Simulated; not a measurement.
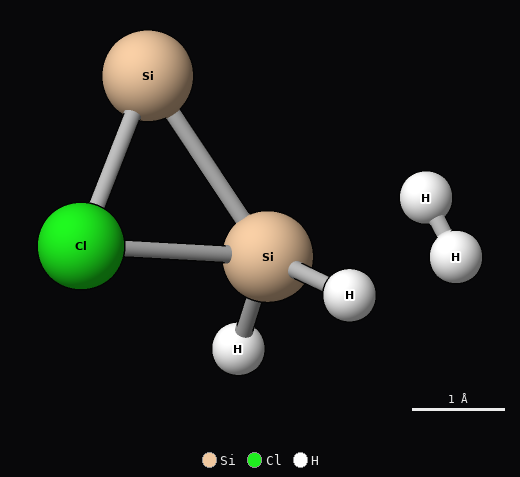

**Figure 1.** The structure (ball-and-stick view, seen at a tilt).

# Run report: Si₂H₄Cl (charge +1), single-point calculation

Si₂H₄Cl, charge +1, computed with RKS r2SCAN-D4/def2-TZVPP.

The geometry comes from this level: PBE0-D4/def2-TZVP.

Input:
```yaml
crystal:
  periodic: [false, false, false]
  atoms:
    - {symbol: Si, position_ang: [-0.583814, -0.154103, -0.169517]}
    - {symbol: Si, position_ang: [1.357521, -0.542625, 1.132142]}
    - {symbol: Cl, position_ang: [0.995298, -1.794012, -0.623684]}
    - {symbol: H, position_ang: [-1.788535, -0.984672, 0.013488]}
    - {symbol: H, position_ang: [-0.501736, 0.650711, -1.402840]}
    - {symbol: H, position_ang: [-1.631429, 1.482013, 0.917675]}
    - {symbol: H, position_ang: [-2.035559, 1.558829, 0.278199]}
basis:
  gaussian: {orbitals: def2-TZVPP}
total_charge: 1
hamiltonian: {xc: r2scan, dispersion: d4}
```

Machine: 2 threads of Arm Neoverse V2, 23 GiB of memory available, shared host.

Command:
```bash
dft run in.yaml --threads 2 --pin off --events-out ev --progress --plain --max-ram 4352MiB
```

What the program printed:
```
Functional definition: r2SCAN
  name "r2SCAN"
  cite "Furness, Kaplan, Ning, Perdew & Sun, J. Phys. Chem. Lett. 11, 8208 (2020) doi:10.1021/acs.jpclett.0c02405"
  cite "Furness, Kaplan, Ning, Perdew & Sun, J. Phys. Chem. Lett. 11, 9248 (2020) doi:10.1021/acs.jpclett.0c03077"
  parent r2scan
  parameter k0 = 0.174
  parameter k1 = 0.065
  parameter a1 = 4.9479
  exchange = r2scan_x(k0 = k0, k1 = k1, a1 = a1)
  correlation = r2scan_c
1106 factors; their error is unknown
mean field evaluation 1: about -28329.6378 eV, gradient 3.2e1 eV
mean field evaluation 2: about -28322.4130 eV, gradient 5.9e1 eV
mean field evaluation 4: about -28332.5076 eV, gradient 5.0e0 eV
mean field evaluation 8: about -28332.5227 eV, gradient 2.3e-1 eV
mean field evaluation 16: about -28332.5227 eV, gradient 1.4e-5 eV
mean field -28332.52274855 eV, -1041.2010065357 hartree, gradient 1.4e-5 eV, S^2 0.000000; 0 other end points of the search recorded, 0 dependent functions left out
reference -28332.52276058 eV, -1041.2010069775 hartree; 24, 24 occupied and 158, 158 virtual orbitals, 1106 factors
Total energy: -28332.55634225 eV, -1041.2022410814 hartree
```

Summary:

| quantity | value |
| --- | --- |
| outcome | converged |
| total energy | −28332.5563 eV |
| mean-field energy | −28332.5228 eV |
| dispersion energy | −0.0336 eV |
| SCF solution under orbital rotations | stable |
| wall time | 3.7 s (CPU time 7 s) |
| peak memory | 0.22 GiB |
